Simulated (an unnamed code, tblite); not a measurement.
# CoF2: spin-state energies by level

Is the quartet the ground state of CoF2? Other spin states are computed and compared level by level.

The runs use the unnamed code, Gaussian basis; as each input shows.

The runs, in order: doublet, relaxed (GFN1-xTB, GFN2-xTB, PBE0-D4/def2-TZVP, PBE-D4/def2-TZVP, r2SCAN-D4/def2-TZVP, BHLYP-D4/def2-TZVP, PBE-QIDH/def2-TZVP, BLYP-D4/def2-TZVP, CAM-B3LYP-D4/def2-TZVP, r2SCAN0-D4/def2-TZVP, LC-ωPBE(0.10)/def2-TZVP, LC-ωPBE(0.15)/def2-TZVP, LC-ωPBE(0.20)/def2-TZVP, LC-ωPBE(0.30)/def2-TZVP, CCSD(T)/def2-TZVPP, MP2/def2-TZVP, RPA/def2-TZVP); the quartet's energies come from earlier runs.

### Step 1. The relaxed structure

The geometry is that of the quartet, from an earlier relaxation (r2SCAN-D4/def2-TZVP).

3 atoms, charge 0, spin multiplicity 4.

Atoms are counted from 1 here; the program's logs count them from 0.

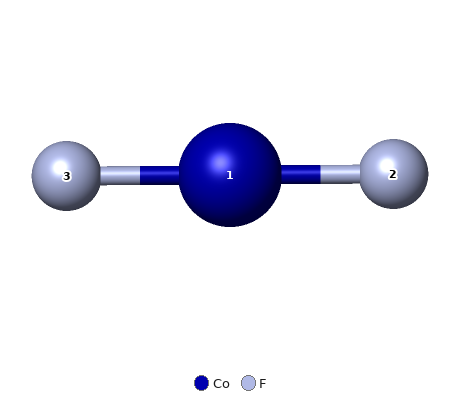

The geometry (cobalt blue, fluorine light blue); atoms are numbered from 1 in the order of the file.

Formally the metal is d7. No spin-orbit coupling is included.

### Step 2. Relaxing the doublet

in.yaml

```yaml
crystal:
  periodic: [false, false, false]
  atoms:
    - {symbol: Co, position_ang: [0.000010, 0.000004, 0.000000]}
    - {symbol: F, position_ang: [-0.016853, -0.020835, 1.720149]}
    - {symbol: F, position_ang: [0.016853, 0.020831, -1.720149]}
basis:
  gaussian: {orbitals: def2-TZVP}
magnetization: {spin_polarized: true, initial_magnetization: 1}
hamiltonian: {xc: r2scan, dispersion: d4}
scf: {omitted_lower_state_checks: [starts]}
output: {orbitals: {seedname: orbitals}}
relax: {f_tol: 0.02, max_steps: 100}
```

Command:

```bash
> dft run in.yaml --threads 4 --pin off --events-out ev --progress --plain --max-ram 3916MiB
```

The program printed, shortened:

```text
Functional definition: r2SCAN
  name "r2SCAN"
  cite "Furness, Kaplan, Ning, Perdew & Sun, J. Phys. Chem. Lett. 11, 8208 (2020) doi:10.1021/acs.jpclett.0c02405"
  cite "Furness, Kaplan, Ning, Perdew & Sun, J. Phys. Chem. Lett. 11, 9248 (2020) doi:10.1021/acs.jpclett.0c03077"
  parent r2scan
[...]
766 factors; their error is unknown
[...]
mean field -43062.00447993 eV, -1582.4994761626 hartree, gradient 2.9e-10 eV, S^2 1.754991; 3 other end points of the search recorded, 0 dependent functions left out
[...]
reference -43062.00449196 eV, -1582.4994766047 hartree; 23, 22 occupied and 84, 85 virtual orbitals, 766 factors
relax step   1: F+E_penalty+E_count = -43062.01083613 eV  Δ(F+E_penalty+E_count) = +0.000e0 eV  max|allowed force component| = 7.608e-2 eV/Å  Δτ_max = 0.0000 Å  (498 SCF iters, accepted)
[...]
relax step   2: F+E_penalty+E_count = -43062.01099053 eV  Δ(F+E_penalty+E_count) = -1.544e-4 eV  max|allowed force component| = 4.115e-2 eV/Å  Δτ_max = 0.0013 Å  (151 SCF iters, accepted)
[...]
relax step   3: F+E_penalty+E_count = -43062.01105423 eV  Δ(F+E_penalty+E_count) = -6.370e-5 eV  max|allowed force component| = 2.187e-4 eV/Å  Δτ_max = 0.0015 Å  (153 SCF iters, accepted)
[...]
766 factors; their error is unknown
mean field -43062.00469387 eV, -1582.4994840247 hartree, gradient 3.0e-10 eV, S^2 1.755025; 0 other end points of the search recorded, 0 dependent functions left out
[...]
reference -43062.00470594 eV, -1582.4994844680 hartree; 23, 22 occupied and 84, 85 virtual orbitals, 766 factors
Total energy: -43062.01106630 eV, -1582.4997182069 hartree
Atom 0 at     0.000006     0.000001    -0.000000 Å, force    -0.000008    -0.000005    -0.000000 eV/Å
Atom 1 at    -0.016823    -0.020799     1.717286 Å, force     0.000002    -0.000000     0.000219 eV/Å
Atom 2 at     0.016827     0.020798    -1.717286 Å, force     0.000006     0.000005    -0.000219 eV/Å
Dipole moment:     0.000003     0.000002     0.000000 e Å
Checks for a lower state left out: starts
```

Wall time 80 s (4 threads of Arm Neoverse V2, shared host).

Relaxation path:

| step | energy from step 1 (eV) | largest force component (eV/Å) |
| --- | --- | --- |
| 1 | 0.0000 | 0.0761 |
| 2 | -0.0002 | 0.0411 |
| 3 | -0.0002 | 0.0002 |

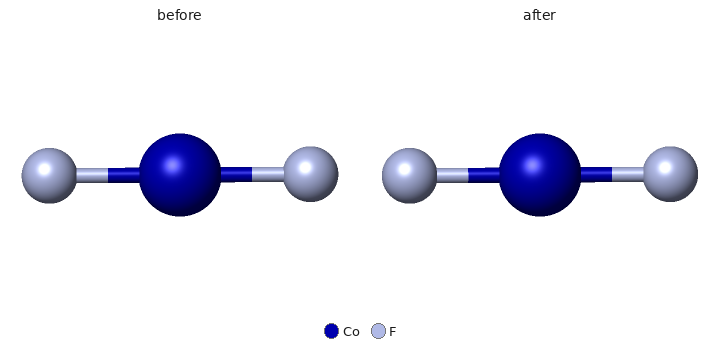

The geometry before (left) and after (right).

Close pairs (by a distance rule), those that changed most:

| bond | before (Å) | after (Å) | change (Å) |
| --- | --- | --- | --- |
| Co1–F2 | 1.720 | 1.717 | -0.003 |
| Co1–F3 | 1.720 | 1.717 | -0.003 |

### Step 3. Doublet, GFN1-xTB

Tight binding, by tblite at 300 K electronic temperature and without a spin-polarisation term:

```python
tblite.interface.Calculator('GFN1-xTB', numbers, positions, charge=0, uhf=1).singlepoint()
```

Energy -373.9464 eV.

### Step 4. Doublet, GFN2-xTB

Tight binding, by tblite at 300 K electronic temperature and without a spin-polarisation term:

```python
tblite.interface.Calculator('GFN2-xTB', numbers, positions, charge=0, uhf=1).singlepoint()
```

Energy -357.2935 eV.

### Step 5. Doublet, PBE0-D4/def2-TZVP

start.molden holds the orbitals of an earlier run on this state, given as this run's starting guess.

in.yaml

```yaml
crystal:
  periodic: [false, false, false]
  atoms:
    - {symbol: Co, position_ang: [0.000006, 0.000001, -0.000000]}
    - {symbol: F, position_ang: [-0.016823, -0.020799, 1.717286]}
    - {symbol: F, position_ang: [0.016827, 0.020798, -1.717286]}
basis:
  gaussian: {orbitals: def2-TZVP, initial_orbitals: start.molden}
magnetization: {spin_polarized: true, initial_magnetization: 1}
hamiltonian: {xc: pbe0, dispersion: d4}
output: {orbitals: {seedname: orbitals}}
```

The command is unchanged.

The program printed, shortened:

```text
Functional definition: PBE0
  name "PBE0"
  cite "Adamo & Barone, J. Chem. Phys. 110, 6158 (1999) doi:10.1063/1.478522"
  cite "Perdew, Burke & Ernzerhof, Phys. Rev. Lett. 77, 3865 (1996) doi:10.1103/PhysRevLett.77.3865"
  parent pbe
[...]
847 factors; their error is unknown
[...]
mean field -43052.82274394 eV, -1582.1620535885 hartree, gradient 3.1e-6 eV, S^2 1.754922; 14 other end points of the search recorded, 0 dependent functions left out
reference -43052.82276816 eV, -1582.1620544786 hartree; 23, 22 occupied and 84, 85 virtual orbitals, 847 factors
Total energy: -43052.84662216 eV, -1582.1629310968 hartree
```

It took 22 s on 4 threads of Arm Neoverse V2, shared host.

From the report: HOMO -9.35 eV, LUMO -4.75 eV (over both spins); ⟨S²⟩ 1.755 (pure: 0.75); the next solution that the search met lies 0.252 eV higher. Doubts: spin contamination.

### Step 6. Doublet, PBE-D4/def2-TZVP

Edit in.yaml of step 5 so:

```diff
@@ -9,3 +9,4 @@
 magnetization: {spin_polarized: true, initial_magnetization: 1}
-hamiltonian: {xc: pbe0, dispersion: d4}
+hamiltonian: {xc: pbe, dispersion: d4}
+scf: {omitted_lower_state_checks: [starts]}
 output: {orbitals: {seedname: orbitals}}
```

The command is unchanged.

The program printed:

```text
Functional definition: PBE
  name "PBE"
  cite "Perdew, Burke & Ernzerhof, Phys. Rev. Lett. 77, 3865 (1996) doi:10.1103/PhysRevLett.77.3865"
  parent pbe
  parameter kappa = 0.804
  parameter beta = 0.06672455060314922
  exchange = pbe_x(kappa = kappa, mu = beta*pi^2/3)
  correlation = pbe_c(beta = beta)
these checks for a lower state are left out or cut short: starts
766 factors; their error is unknown
mean field evaluation 1: about -43052.7371 eV, gradient 7.8e0 eV
mean field evaluation 2: about -43053.0683 eV, gradient 1.1e0 eV
mean field evaluation 4: about -43053.0647 eV, gradient 8.5e-2 eV
mean field evaluation 8: about -43053.0654 eV, gradient 1.1e-4 eV
mean field evaluation 16: about -43053.0654 eV, gradient 8.7e-6 eV
mean field -43053.06536117 eV, -1582.1709696071 hartree, gradient 8.7e-6 eV, S^2 1.753255; 0 other end points of the search recorded, 0 dependent functions left out
reference -43053.06539820 eV, -1582.1709709680 hartree; 23, 22 occupied and 84, 85 virtual orbitals, 766 factors
Total energy: -43053.09401129 eV, -1582.1720224796 hartree
Checks for a lower state left out: starts
```

It took 2.6 s on 4 threads of Arm Neoverse V2, shared host.

Report: HOMO -6.35 eV, LUMO -6.32 eV (over both spins); ⟨S²⟩ 1.753 (pure: 0.75). Doubts: spin contamination.

### Step 7. Doublet, r2SCAN-D4/def2-TZVP

Edit in.yaml of step 6 so:

```diff
@@ -9,3 +9,3 @@
 magnetization: {spin_polarized: true, initial_magnetization: 1}
-hamiltonian: {xc: pbe, dispersion: d4}
+hamiltonian: {xc: r2scan, dispersion: d4}
 scf: {omitted_lower_state_checks: [starts]}
```

Launched as before.

The program printed, shortened:

```text
Functional definition: r2SCAN
  name "r2SCAN"
  cite "Furness, Kaplan, Ning, Perdew & Sun, J. Phys. Chem. Lett. 11, 8208 (2020) doi:10.1021/acs.jpclett.0c02405"
  cite "Furness, Kaplan, Ning, Perdew & Sun, J. Phys. Chem. Lett. 11, 9248 (2020) doi:10.1021/acs.jpclett.0c03077"
  parent r2scan
[...]
766 factors; their error is unknown
[...]
mean field -43062.00469362 eV, -1582.4994840153 hartree, gradient 3.5e-6 eV, S^2 1.755025; 0 other end points of the search recorded, 0 dependent functions left out
reference -43062.00470568 eV, -1582.4994844586 hartree; 23, 22 occupied and 84, 85 virtual orbitals, 766 factors
Total energy: -43062.01106604 eV, -1582.4997181975 hartree
Checks for a lower state left out: starts
```

It took 6 s on 4 threads of Arm Neoverse V2, shared host.

From the report: HOMO -7.19 eV, LUMO -5.95 eV (over both spins); ⟨S²⟩ 1.755 (pure: 0.75). Doubts: spin contamination.

### Step 8. Doublet, BHLYP-D4/def2-TZVP

Edit in.yaml of step 7 so:

```diff
@@ -9,3 +9,3 @@
 magnetization: {spin_polarized: true, initial_magnetization: 1}
-hamiltonian: {xc: r2scan, dispersion: d4}
+hamiltonian: {xc: {name: BHLYP}, dispersion: d4}
 scf: {omitted_lower_state_checks: [starts]}
```

Launched as before.

The program printed:

```text
Functional definition: BHLYP
  name "BHLYP"
  cite "Becke, J. Chem. Phys. 98, 1372 (1993) doi:10.1063/1.464304"
  cite "Becke, Phys. Rev. A 38, 3098 (1988) doi:10.1103/PhysRevA.38.3098"
  cite "Lee, Yang & Parr, Phys. Rev. B 37, 785 (1988) doi:10.1103/PhysRevB.37.785"
  parameter a = 0.5
  exchange = (1 - a)*b88_x + a*exact_x
  correlation = lyp_c
these checks for a lower state are left out or cut short: starts
936 factors; their error is unknown
mean field evaluation 1: about -43060.6389 eV, gradient 6.6e0 eV
mean field evaluation 2: about -43060.8625 eV, gradient 5.7e-1 eV
mean field evaluation 4: about -43061.1983 eV, gradient 1.6e-1 eV
mean field evaluation 8: about -43061.1983 eV, gradient 2.3e-5 eV
mean field -43061.19831313 eV, -1582.4698500789 hartree, gradient 7.8e-6 eV, S^2 1.755893; 0 other end points of the search recorded, 0 dependent functions left out
reference -43061.19843253 eV, -1582.4698544669 hartree; 23, 22 occupied and 84, 85 virtual orbitals, 936 factors
Total energy: -43061.23577029 eV, -1582.4712266041 hartree
Checks for a lower state left out: starts
```

Wall time 4.1 s (4 threads of Arm Neoverse V2, shared host).

Report: HOMO -11.54 eV, LUMO -3.20 eV (over both spins); ⟨S²⟩ 1.756 (pure: 0.75). Doubts: spin contamination.

### Step 9. Doublet, PBE-QIDH/def2-TZVP

Edit in.yaml of step 8 so:

```diff
@@ -9,4 +9,3 @@
 magnetization: {spin_polarized: true, initial_magnetization: 1}
-hamiltonian: {xc: {name: BHLYP}, dispersion: d4}
+hamiltonian: {xc: {name: PBE-QIDH}}
 scf: {omitted_lower_state_checks: [starts]}
-output: {orbitals: {seedname: orbitals}}
```

Launched as before.

The program printed, shortened:

```text
Functional definition: PBE-QIDH
  name "PBE-QIDH"
  cite "Brémond, Sancho-García, Pérez-Jiménez & Adamo, J. Chem. Phys. 141, 031101 (2014) doi:10.1063/1.4890314"
  cite "Perdew, Burke & Ernzerhof, Phys. Rev. Lett. 77, 3865 (1996) doi:10.1103/PhysRevLett.77.3865"
[...]
853 factors; integrals over basis functions are off by at most 8.8e-4 eV
[...]
mean field -43037.00901904 eV, -1581.5809099173 hartree, gradient 1.2e-6 eV, S^2 1.756692; 0 other end points of the search recorded, 0 dependent functions left out
7 core orbitals not correlated: weight in the atoms' cores, before any rotation towards them, 1.000 or more for the frozen orbitals, at most 0.000 for the correlated occupied ones
reference -43037.00902815 eV, -1581.5809102522 hartree; 16, 15 occupied and 84, 85 virtual orbitals, 853 factors
second order -30.16671640 eV of doubles, -0.00000000 eV of singles
Total energy: -43047.06460029 eV, -1581.9504457121 hartree
Checks for a lower state left out: starts
```

Run time: 2.6 s. Hardware: 4 threads of Arm Neoverse V2, shared host.

Report: ⟨S²⟩ 1.757 (pure: 0.75). Doubts: spin contamination.

### Step 10. Doublet, BLYP-D4/def2-TZVP

Edit in.yaml of step 9 so:

```diff
@@ -9,3 +9,4 @@
 magnetization: {spin_polarized: true, initial_magnetization: 1}
-hamiltonian: {xc: {name: PBE-QIDH}}
+hamiltonian: {xc: {name: BLYP}, dispersion: d4}
 scf: {omitted_lower_state_checks: [starts]}
+output: {orbitals: {seedname: orbitals}}
```

Launched as before.

The program printed, shortened:

```text
Functional definition: BLYP
  name "BLYP"
  cite "Becke, Phys. Rev. A 38, 3098 (1988) doi:10.1103/PhysRevA.38.3098"
  cite "Lee, Yang & Parr, Phys. Rev. B 37, 785 (1988) doi:10.1103/PhysRevB.37.785"
[...]
766 factors; their error is unknown
[...]
mean field -43066.59122430 eV, -1582.6680359092 hartree, gradient 6.4e-6 eV, S^2 1.752902; 0 other end points of the search recorded, 0 dependent functions left out
reference -43066.59147762 eV, -1582.6680452184 hartree; 23, 22 occupied and 84, 85 virtual orbitals, 766 factors
Total energy: -43066.65518881 eV, -1582.6703865615 hartree
Checks for a lower state left out: starts
```

Run time: 2.5 s. Hardware: 4 threads of Arm Neoverse V2, shared host.

From the report: HOMO -6.37 eV, LUMO -6.32 eV (over both spins); ⟨S²⟩ 1.753 (pure: 0.75). Doubts: spin contamination.

### Step 11. Doublet, CAM-B3LYP-D4/def2-TZVP

Edit in.yaml of step 10 so:

```diff
@@ -9,3 +9,3 @@
 magnetization: {spin_polarized: true, initial_magnetization: 1}
-hamiltonian: {xc: {name: BLYP}, dispersion: d4}
+hamiltonian: {xc: {name: CAM-B3LYP}, dispersion: d4}
 scf: {omitted_lower_state_checks: [starts]}
```

Launched as before.

The program printed, shortened:

```text
Functional definition: CAM-B3LYP
  name "CAM-B3LYP"
  cite "Yanai, Tew & Handy, Chem. Phys. Lett. 393, 51 (2004) doi:10.1016/j.cplett.2004.06.011"
  cite "Iikura, Tsuneda, Yanai & Hirao, J. Chem. Phys. 115, 3540 (2001) doi:10.1063/1.1383587"
  cite "Becke, Phys. Rev. A 38, 3098 (1988) doi:10.1103/PhysRevA.38.3098"
  cite "Lee, Yang & Parr, Phys. Rev. B 37, 785 (1988) doi:10.1103/PhysRevB.37.785"
  cite "Vosko, Wilk & Nusair, Can. J. Phys. 58, 1200 (1980) doi:10.1139/p80-159"
[...]
  # Exact exchange under (alpha + beta erf(omega r))/r, Becke's under what is left of 1/r.
[...]
832 factors; their error is unknown
128 factors; integrals over basis functions are off by at most 1.7e-4 eV
[...]
mean field -43065.53063358 eV, -1582.6290599190 hartree, gradient 2.3e-6 eV, S^2 1.754159; 0 other end points of the search recorded, 0 dependent functions left out
reference -43065.53072260 eV, -1582.6290631904 hartree; 23, 22 occupied and 84, 85 virtual orbitals, 832 factors
Total energy: -43065.55498316 eV, -1582.6299547494 hartree
Checks for a lower state left out: starts
```

Run time: 3.9 s. Hardware: 4 threads of Arm Neoverse V2, shared host.

HOMO -11.00 eV, LUMO -3.73 eV (over both spins); ⟨S²⟩ 1.754 (pure: 0.75). Doubts: spin contamination.

### Step 12. Doublet, r2SCAN0-D4/def2-TZVP

Edit in.yaml of step 11 so:

```diff
@@ -9,3 +9,3 @@
 magnetization: {spin_polarized: true, initial_magnetization: 1}
-hamiltonian: {xc: {name: CAM-B3LYP}, dispersion: d4}
+hamiltonian: {xc: {name: r2SCAN0}, dispersion: d4}
 scf: {omitted_lower_state_checks: [starts]}
```

Launched as before.

The program printed, shortened:

```text
Functional definition: r2SCAN0
  name "r2SCAN0"
  cite "Bursch, Neugebauer, Ehlert & Grimme, J. Chem. Phys. 156, 134105 (2022) doi:10.1063/5.0086040"
  cite "Furness, Kaplan, Ning, Perdew & Sun, J. Phys. Chem. Lett. 11, 8208 (2020) doi:10.1021/acs.jpclett.0c02405"
  cite "Furness, Kaplan, Ning, Perdew & Sun, J. Phys. Chem. Lett. 11, 9248 (2020) doi:10.1021/acs.jpclett.0c03077"
  parent r2scan
[...]
847 factors; their error is unknown
[...]
mean field -43059.92234883 eV, -1582.4229592558 hartree, gradient 1.2e-5 eV, S^2 1.756122; 0 other end points of the search recorded, 0 dependent functions left out
reference -43059.92235762 eV, -1582.4229595790 hartree; 23, 22 occupied and 84, 85 virtual orbitals, 847 factors
Total energy: -43059.92999812 eV, -1582.4232403622 hartree
Checks for a lower state left out: starts
```

It took 7 s on 4 threads of Arm Neoverse V2, shared host.

Report: HOMO -9.82 eV, LUMO -4.39 eV (over both spins); ⟨S²⟩ 1.756 (pure: 0.75). Doubts: spin contamination.

### Step 13. Doublet, LC-ωPBE(0.10)/def2-TZVP

Edit in.yaml of step 12 so:

```diff
@@ -9,3 +9,3 @@
 magnetization: {spin_polarized: true, initial_magnetization: 1}
-hamiltonian: {xc: {name: r2SCAN0}, dispersion: d4}
+hamiltonian: {xc: {name: LC-wPBE, parameters: {omega: 0.1/bohr}}}
 scf: {omitted_lower_state_checks: [starts]}
```

Launched as before.

The program printed, shortened:

```text
Functional definition: LC-wPBE
  name "LC-wPBE"
  cite "Vydrov & Scuseria, J. Chem. Phys. 125, 234109 (2006) doi:10.1063/1.2409292"
  cite "Heyd & Scuseria, J. Chem. Phys. 120, 7274 (2004) doi:10.1063/1.1668634"
  cite "Ernzerhof & Perdew, J. Chem. Phys. 109, 3313 (1998) doi:10.1063/1.476928"
  cite "Perdew, Burke & Ernzerhof, Phys. Rev. Lett. 77, 3865 (1996) doi:10.1103/PhysRevLett.77.3865"
  parent pbe
[...]
  with omega = 0.1/bohr from the input
[...]
766 factors; their error is unknown
45 factors; integrals over basis functions are off by at most 4.7e-6 eV
[...]
mean field -43054.48079794 eV, -1582.2229859489 hartree, gradient 7.0e-6 eV, S^2 1.753523; 0 other end points of the search recorded, 0 dependent functions left out
reference -43054.48079807 eV, -1582.2229859539 hartree; 23, 22 occupied and 84, 85 virtual orbitals, 766 factors
Total energy: -43054.48079807 eV, -1582.2229859539 hartree
Checks for a lower state left out: starts
```

Run time: 4.3 s. Hardware: 4 threads of Arm Neoverse V2, shared host.

HOMO -7.92 eV, LUMO -4.90 eV (over both spins); ⟨S²⟩ 1.754 (pure: 0.75). Doubts: spin contamination.

### Step 14. Doublet, LC-ωPBE(0.15)/def2-TZVP

Edit in.yaml of step 13 so:

```diff
@@ -9,3 +9,3 @@
 magnetization: {spin_polarized: true, initial_magnetization: 1}
-hamiltonian: {xc: {name: LC-wPBE, parameters: {omega: 0.1/bohr}}}
+hamiltonian: {xc: {name: LC-wPBE, parameters: {omega: 0.15/bohr}}}
 scf: {omitted_lower_state_checks: [starts]}
```

Launched as before.

The program printed, shortened:

```text
Functional definition: LC-wPBE
  name "LC-wPBE"
  cite "Vydrov & Scuseria, J. Chem. Phys. 125, 234109 (2006) doi:10.1063/1.2409292"
  cite "Heyd & Scuseria, J. Chem. Phys. 120, 7274 (2004) doi:10.1063/1.1668634"
  cite "Ernzerhof & Perdew, J. Chem. Phys. 109, 3313 (1998) doi:10.1063/1.476928"
  cite "Perdew, Burke & Ernzerhof, Phys. Rev. Lett. 77, 3865 (1996) doi:10.1103/PhysRevLett.77.3865"
  parent pbe
[...]
  with omega = 0.15/bohr from the input
[...]
766 factors; their error is unknown
63 factors; integrals over basis functions are off by at most 6.7e-6 eV
[...]
mean field -43054.66672540 eV, -1582.2298186571 hartree, gradient 1.4e-6 eV, S^2 1.753584; 0 other end points of the search recorded, 0 dependent functions left out
reference -43054.66672545 eV, -1582.2298186590 hartree; 23, 22 occupied and 84, 85 virtual orbitals, 766 factors
Total energy: -43054.66672545 eV, -1582.2298186590 hartree
Checks for a lower state left out: starts
```

It took 3.4 s on 4 threads of Arm Neoverse V2, shared host.

From the report: HOMO -8.70 eV, LUMO -4.28 eV (over both spins); ⟨S²⟩ 1.754 (pure: 0.75). Doubts: spin contamination.

### Step 15. Doublet, LC-ωPBE(0.20)/def2-TZVP

Edit in.yaml of step 14 so:

```diff
@@ -9,3 +9,3 @@
 magnetization: {spin_polarized: true, initial_magnetization: 1}
-hamiltonian: {xc: {name: LC-wPBE, parameters: {omega: 0.15/bohr}}}
+hamiltonian: {xc: {name: LC-wPBE, parameters: {omega: 0.2/bohr}}}
 scf: {omitted_lower_state_checks: [starts]}
```

The command is unchanged.

The program printed, shortened:

```text
Functional definition: LC-wPBE
  name "LC-wPBE"
  cite "Vydrov & Scuseria, J. Chem. Phys. 125, 234109 (2006) doi:10.1063/1.2409292"
  cite "Heyd & Scuseria, J. Chem. Phys. 120, 7274 (2004) doi:10.1063/1.1668634"
  cite "Ernzerhof & Perdew, J. Chem. Phys. 109, 3313 (1998) doi:10.1063/1.476928"
  cite "Perdew, Burke & Ernzerhof, Phys. Rev. Lett. 77, 3865 (1996) doi:10.1103/PhysRevLett.77.3865"
  parent pbe
[...]
  with omega = 0.2/bohr from the input
[...]
766 factors; their error is unknown
89 factors; integrals over basis functions are off by at most 4.5e-5 eV
[...]
mean field -43054.90566460 eV, -1582.2385995109 hartree, gradient 9.0e-6 eV, S^2 1.753694; 0 other end points of the search recorded, 0 dependent functions left out
reference -43054.90566463 eV, -1582.2385995119 hartree; 23, 22 occupied and 84, 85 virtual orbitals, 766 factors
Total energy: -43054.90566463 eV, -1582.2385995119 hartree
Checks for a lower state left out: starts
```

It took 3.5 s on 4 threads of Arm Neoverse V2, shared host.

From the report: HOMO -9.47 eV, LUMO -3.74 eV (over both spins); ⟨S²⟩ 1.754 (pure: 0.75). Doubts: spin contamination.

### Step 16. Doublet, LC-ωPBE(0.30)/def2-TZVP

Edit in.yaml of step 15 so:

```diff
@@ -9,3 +9,3 @@
 magnetization: {spin_polarized: true, initial_magnetization: 1}
-hamiltonian: {xc: {name: LC-wPBE, parameters: {omega: 0.2/bohr}}}
+hamiltonian: {xc: {name: LC-wPBE, parameters: {omega: 0.3/bohr}}}
 scf: {omitted_lower_state_checks: [starts]}
```

The command is unchanged.

The program printed, shortened:

```text
Functional definition: LC-wPBE
  name "LC-wPBE"
  cite "Vydrov & Scuseria, J. Chem. Phys. 125, 234109 (2006) doi:10.1063/1.2409292"
  cite "Heyd & Scuseria, J. Chem. Phys. 120, 7274 (2004) doi:10.1063/1.1668634"
  cite "Ernzerhof & Perdew, J. Chem. Phys. 109, 3313 (1998) doi:10.1063/1.476928"
  cite "Perdew, Burke & Ernzerhof, Phys. Rev. Lett. 77, 3865 (1996) doi:10.1103/PhysRevLett.77.3865"
  parent pbe
[...]
  with omega = 0.3/bohr from the input
[...]
766 factors; their error is unknown
129 factors; integrals over basis functions are off by at most 7.6e-5 eV
[...]
mean field -43055.47036721 eV, -1582.2593519491 hartree, gradient 2.5e-6 eV, S^2 1.753927; 0 other end points of the search recorded, 0 dependent functions left out
reference -43055.47036722 eV, -1582.2593519495 hartree; 23, 22 occupied and 84, 85 virtual orbitals, 766 factors
Total energy: -43055.47036722 eV, -1582.2593519495 hartree
Checks for a lower state left out: starts
```

It took 3.5 s on 4 threads of Arm Neoverse V2, shared host.

From the report: HOMO -10.91 eV, LUMO -2.91 eV (over both spins); ⟨S²⟩ 1.754 (pure: 0.75). Doubts: spin contamination.

(Continued in part 2 of 2.)
